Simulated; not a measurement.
**WH3 (doublet): inputs that go wrong**

3 inputs are run for WH3 (doublet) as typed; the log has to tell whether the result can be used and what must change.

Method: the settings change from run to run; program: unnamed code, Gaussian basis.

29 further runs of the same task are left out: 3 for a known fault of the program, 12 that didn't finish, 14 set aside as unsound or not needed.

**1. The system**

The geometry is a PBE0/def2-TZVP stationary point (not a proven minimum) of the parent state, kept for this charge and spin. No spin-orbit coupling is included. Elements past krypton take def2 core potentials.

4 atoms, charge 0, spin multiplicity 2.

Atoms are counted from 1 here; the program's logs count them from 0.

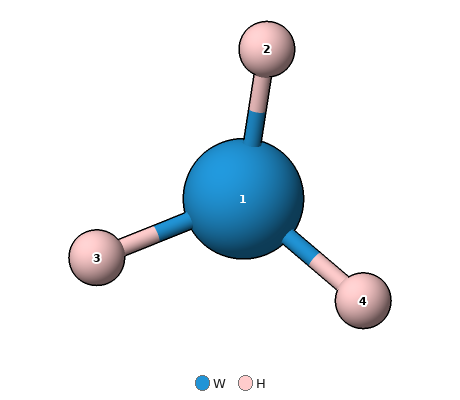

The geometry (tungsten blue, hydrogen pink); atoms are numbered from 1 in the order of the file.

**2. Attempt 1**

in.yaml reads:

```yaml
crystal:
  periodic: [false, false, false]
  atoms:
    - {symbol: W, position_ang: [0.000018, 0.000018, -0.007849]}
    - {symbol: H, position_ang: [1.638941, 0.014192, 0.481052]}
    - {symbol: H, position_ang: [-0.834382, 1.411605, 0.478453]}
    - {symbol: H, position_ang: [-0.807904, -1.429056, 0.472050]}
basis:
  gaussian: {orbitals: def2-SVP}
magnetization: {spin_polarized: true, initial_magnetization: 2}
hamiltonian: {xc: {name: B3LYP}}
correlation: {method: ccsd_t, electrons: outside_noble_gas}
accuracy: high
```

On the command line:

```
$ dft run in.yaml --threads 1 --pin off --events-out ev --progress --plain --max-ram 2393MiB
```

Standard output:

```text
Error: a molecule whose nuclei and cores have a total charge of 17 cannot have a net charge of 0 together with 2 unpaired electrons
```

It took 0.06 s on 1 thread of Intel Xeon at 2.50GHz, shared host.

What is wrong: The run was refused. The number of unpaired electrons doesn't fit the electron count. To mend it, make charge and initial_magnetization agree.

**3. Attempt 2**

in.yaml reads:

```yaml
crystal:
  periodic: [false, false, false]
  atoms:
    - {symbol: W, position_ang: [0.000018, 0.000018, -0.007849]}
    - {symbol: H, position_ang: [1.638941, 0.014192, 0.481052]}
    - {symbol: H, position_ang: [-0.834382, 1.411605, 0.478453]}
    - {symbol: H, position_ang: [-0.807904, -1.429056, 0.472050]}
basis:
  gaussian: {orbitals: def2-SVP}
magnetization: {spin_polarized: false, initial_magnetization: 1}
correlation: {method: sc_nevpt2, electrons: outside_noble_gas, active_space: {window: {electrons: 3, orbitals: 3}, places: [1, 2]}}
accuracy: high
```

The command is unchanged.

Standard output:

```text
Error: invalid value for `correlation.active_space`: name one of window, places and ras
```

It took 0.03 s on 1 thread of Intel Xeon at 2.50GHz, shared host.

Diagnosis: The run was refused. The active space is defined twice. Cure: keep one definition.

**4. Attempt 3**

in.yaml reads:

```yaml
crystal:
  periodic: [false, false, false]
  atoms:
    - {symbol: W, position_ang: [0.000034, 0.000034, -0.014832]}
    - {symbol: H, position_ang: [3.097107, 0.026819, 0.909044]}
    - {symbol: H, position_ang: [-1.576732, 2.667510, 0.904133]}
    - {symbol: H, position_ang: [-1.526696, -2.700487, 0.892033]}
basis:
  gaussian: {orbitals: def2-SVPD}
magnetization: {spin_polarized: false, initial_magnetization: 1}
correlation: {method: bccd, electrons: outside_noble_gas}
output: {forces: true}
```

Same command.

Standard output:

```text
Functional definition: HF
  name "HF"
  cite "Fock, Z. Phys. 61, 126 (1930) doi:10.1007/BF01340294"
  parent pbe
  exchange = exact_x
  correlation = 0
557 factors; integrals over basis functions are off by at most 5.4e-4 eV
mean field evaluation 1: about -1815.1207 eV, gradient 5.0e1 eV
mean field evaluation 2: about -1815.1279 eV, gradient 5.0e1 eV
mean field evaluation 4: about -1830.6840 eV, gradient 3.2e1 eV
mean field evaluation 8: about -1836.8078 eV, gradient 2.0e0 eV
mean field evaluation 16: about -1837.5484 eV, gradient 1.6e0 eV
mean field evaluation 32: about -1834.7335 eV, gradient 3.3e0 eV
mean field evaluation 64: about -1839.2370 eV, gradient 6.0e-2 eV
mean field evaluation 96: about -1837.4266 eV, gradient 3.3e-1 eV
mean field evaluation 128: about -1837.3247 eV, gradient 3.3e-3 eV
mean field evaluation 160: about -1837.5718 eV, gradient 6.2e-1 eV
mean field evaluation 192: about -1837.8325 eV, gradient 9.5e-1 eV
mean field evaluation 224: about -1839.1703 eV, gradient 3.3e-5 eV
mean field evaluation 256: about -1837.8719 eV, gradient 8.7e-1 eV
mean field evaluation 288: about -1839.0099 eV, gradient 5.3e-1 eV
mean field evaluation 320: about -1839.2222 eV, gradient 9.2e-2 eV
mean field evaluation 352: about -1838.9855 eV, gradient 6.6e0 eV
mean field evaluation 384: about -1838.9421 eV, gradient 2.9e0 eV
mean field evaluation 416: about -1839.1702 eV, gradient 7.7e-3 eV
mean field evaluation 448: about -1835.9328 eV, gradient 1.5e1 eV
mean field evaluation 480: about -1837.4038 eV, gradient 4.1e0 eV
mean field evaluation 512: about -1839.1961 eV, gradient 2.8e-1 eV
mean field evaluation 544: about -1835.2711 eV, gradient 2.2e1 eV
mean field evaluation 576: about -1837.7567 eV, gradient 1.4e-1 eV
mean field evaluation 608: about -1838.1180 eV, gradient 1.5e0 eV
mean field evaluation 640: about -1837.6996 eV, gradient 1.1e-3 eV
mean field evaluation 672: about -1838.5414 eV, gradient 1.4e0 eV
mean field evaluation 704: about -1838.9063 eV, gradient 5.9e-2 eV
mean field evaluation 736: about -1839.2064 eV, gradient 3.4e-2 eV
mean field evaluation 768: about -1838.0035 eV, gradient 1.8e-2 eV
mean field evaluation 800: about -1838.0054 eV, gradient 3.1e-2 eV
mean field evaluation 832: about -1838.0032 eV, gradient 7.2e-1 eV
mean field evaluation 864: about -1839.1677 eV, gradient 3.6e-2 eV
mean field evaluation 896: about -1839.1607 eV, gradient 9.5e-1 eV
mean field evaluation 928: about -1836.7526 eV, gradient 3.6e-1 eV
mean field evaluation 960: about -1834.8947 eV, gradient 1.1e0 eV
mean field evaluation 992: about -1834.6279 eV, gradient 1.6e1 eV
mean field evaluation 1024: about -1838.0047 eV, gradient 1.8e-2 eV
mean field evaluation 1056: about -1838.0051 eV, gradient 9.5e-3 eV
mean field evaluation 1088: about -1839.1702 eV, gradient 5.9e-3 eV
mean field evaluation 1120: about -1839.2372 eV, gradient 4.5e-3 eV
mean field evaluation 1152: about -1837.7540 eV, gradient 1.5e-1 eV
mean field evaluation 1184: about -1837.1109 eV, gradient 3.2e-3 eV
mean field evaluation 1216: about -1836.4432 eV, gradient 1.9e0 eV
mean field evaluation 1248: about -1839.1293 eV, gradient 1.2e0 eV
mean field evaluation 1280: about -1839.2134 eV, gradient 2.6e-1 eV
mean field evaluation 1312: about -1838.9449 eV, gradient 5.5e-1 eV
mean field evaluation 1344: about -1839.0149 eV, gradient 2.3e-1 eV
mean field evaluation 1376: about -1839.1703 eV, gradient 5.3e-3 eV
mean field evaluation 1408: about -1837.9929 eV, gradient 3.4e-1 eV
mean field evaluation 1440: about -1837.7580 eV, gradient 3.9e-1 eV
mean field evaluation 1472: about -1837.8573 eV, gradient 1.2e0 eV
mean field evaluation 1504: about -1838.5579 eV, gradient 5.1e-2 eV
mean field evaluation 1536: about -1838.0074 eV, gradient 3.9e-3 eV
mean field evaluation 1568: about -1837.8056 eV, gradient 9.6e-1 eV
mean field evaluation 1600: about -1837.7375 eV, gradient 7.1e-2 eV
mean field evaluation 1632: about -1838.9190 eV, gradient 7.0e-2 eV
mean field evaluation 1664: about -1839.0910 eV, gradient 2.5e-1 eV
mean field evaluation 1696: about -1837.6145 eV, gradient 1.0e-1 eV
mean field evaluation 1728: about -1837.5964 eV, gradient 3.8e-1 eV
mean field evaluation 1760: about -1837.0435 eV, gradient 2.7e0 eV
mean field evaluation 1792: about -1837.6774 eV, gradient 4.2e0 eV
mean field evaluation 1824: about -1838.0055 eV, gradient 1.5e-2 eV
mean field evaluation 1856: about -1838.9962 eV, gradient 2.7e0 eV
mean field evaluation 1888: about -1839.1703 eV, gradient 3.4e-3 eV
mean field evaluation 1920: about -1835.6034 eV, gradient 3.1e0 eV
mean field evaluation 1952: about -1831.9134 eV, gradient 1.1e1 eV
mean field evaluation 1984: about -1838.9339 eV, gradient 3.8e-1 eV
mean field evaluation 2016: about -1834.7275 eV, gradient 1.7e1 eV
mean field evaluation 2048: about -1829.8052 eV, gradient 2.9e1 eV
mean field evaluation 2080: about -1837.6162 eV, gradient 2.2e-6 eV
Error: SIGTERM received: run cancelled behind 2082 evaluations of the mean field
```

It took 79 s on 1 thread of Intel Xeon at 2.50GHz, shared host.

Diagnosis: The run was cut at its time limit. The coordinates are scaled by the bohr-ångström factor. The shortest distance is 3.23 Å, against 1.71 Å in the geometry of step 1. Fix: restore the coordinates in ångström.

**5. Summary**

```tsv
attempt	level	ended	cause	time
1	CCSD(T)/def2-SVP	refused	the number of unpaired electrons doesn't fit the electron count	0.06 s
2	NEVPT2(3,3)/def2-SVP	refused	the active space is defined twice	0.03 s
3	BCCD on ROHF/def2-SVPD	cut at its time limit	the coordinates are scaled by the bohr-ångström factor	79 s
```

2 refused, 1 cut at its time limit.
